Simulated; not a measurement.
## SnP (Fm-3m): vibrational entropy S against temperature, fitted and tested on a withheld row

System: SnP (Fm-3m), 1 Sn and 1 P in the cell. Cell as run: a = 3.898, b = 3.898, c = 3.898 Å, angles 60.0, 60.0, 60.0°, 2 atoms. From the study “SnP (Fm-3m): phonons and vibrational spectra”.

Method: DFT PBEsol, scalar-relativistic, plane waves, PAW; PAW set soft_1. Settings shared by all rows: cutoff 420 eV, 16×16×16 k-mesh, 4×4×4 q-mesh, Methfessel-Paxton occupations, smearing width 0.2 eV, PAW set soft 1. The phonon runs are without spin polarisation, although the cell has an odd electron count. Spin-orbit coupling is left out, which can matter for the heavy elements here. These are harmonic frequencies at zero temperature: anharmonic shifts, linewidths and thermal expansion are left out.

Harmonic thermodynamic functions per atom, from the density of states. Interpolated from a 4×4×4 q mesh.

The table, with one value held back:

```csv
temperature (K),vibrational entropy S (J/mol-atom/K)
0,0.00
50,3.89
100,12.44
200,26.18
300,35.53
400,42.42
500,47.86
600,?
700,56.13
800,59.44
900,62.35
1000,64.97
```

**Question.** Fit the rows given and predict the vibrational entropy S at temperature = 600 K.

**Law.** At high temperature the harmonic entropy is S = 3R [ln(T/θ₀) + 1] + b/T², with kθ₀ the geometric mean of ħω, so S − 3R ln T is a straight line in 1/T² (3R = 24.943 J/(mol K), T in K). Only rows from 300 K up are used. In symbols, S − 3R ln T = c0 + c1 (10⁴/T²), with vibrational entropy S in J/mol-atom/K.

**Fit.** Least squares on 7 rows: the means are 0.0388556 for 10⁴/T² and -107.165 for S − 3R ln T; the sums about the means are Sxx = 0.00819644 and Sxy = 0.0480488. So c1 = Sxy/Sxx = 5.8621 and c0 = -107.165 − c1 × 0.0388556 = -107.393.

```csv
temperature (K),10⁴/T²,S − 3R ln T,computed,fit,computed − fit
300,0.11111,-106.7417,35.53,35.530,0.000
400,0.0625,-107.0275,42.42,42.421,-0.001
500,0.04,-107.1535,47.86,47.855,0.005
700,0.020408,-107.2762,56.13,56.133,-0.003
800,0.015625,-107.2969,59.44,59.436,0.004
900,0.012346,-107.3249,62.35,62.354,-0.004
1000,0.01,-107.3329,64.97,64.969,0.001
```

The intercept is 3R (1 − ln θ₀), so θ₀ = exp(1 − c0/3R) = 201 K, or 140 cm⁻¹.

**Prediction.** At temperature = 600 K, 10⁴/T² = 0.027778, the fit gives S − 3R ln T = -107.2302, so the law predicts 52.331 J/mol-atom/K. The computed value is 52.33 J/mol-atom/K, within one unit of its last digit of the prediction. The row lies between fitted rows, so this is an interpolation.

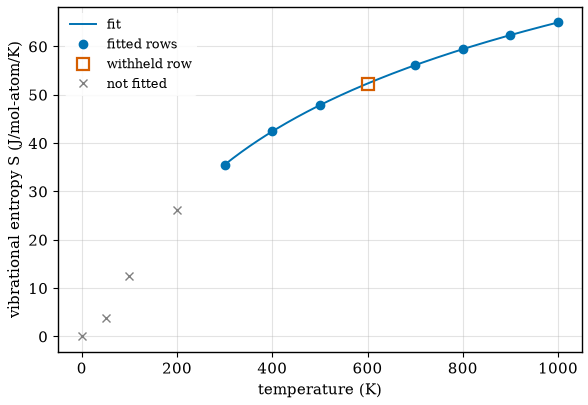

The rows, the fitted law and the withheld row.

Cost of the run (DFPT phonons, PBEsol, SnP, 2 atoms, k-mesh 16×16×16, cutoff 420 eV, q-mesh 4×4×4): 8.9 min of wall time on 4 threads of Arm Neoverse V1, shared host.

[Logs are printed without paths, hosts, clocks, repeated set-up lines and the standing remarks that a program may print on its own settings, such as how far it seeks lower states.]

[Hosts, paths, dates, database ids (printed as entryN), source tags and the programs' standing remarks are cut or masked in the printed files.]
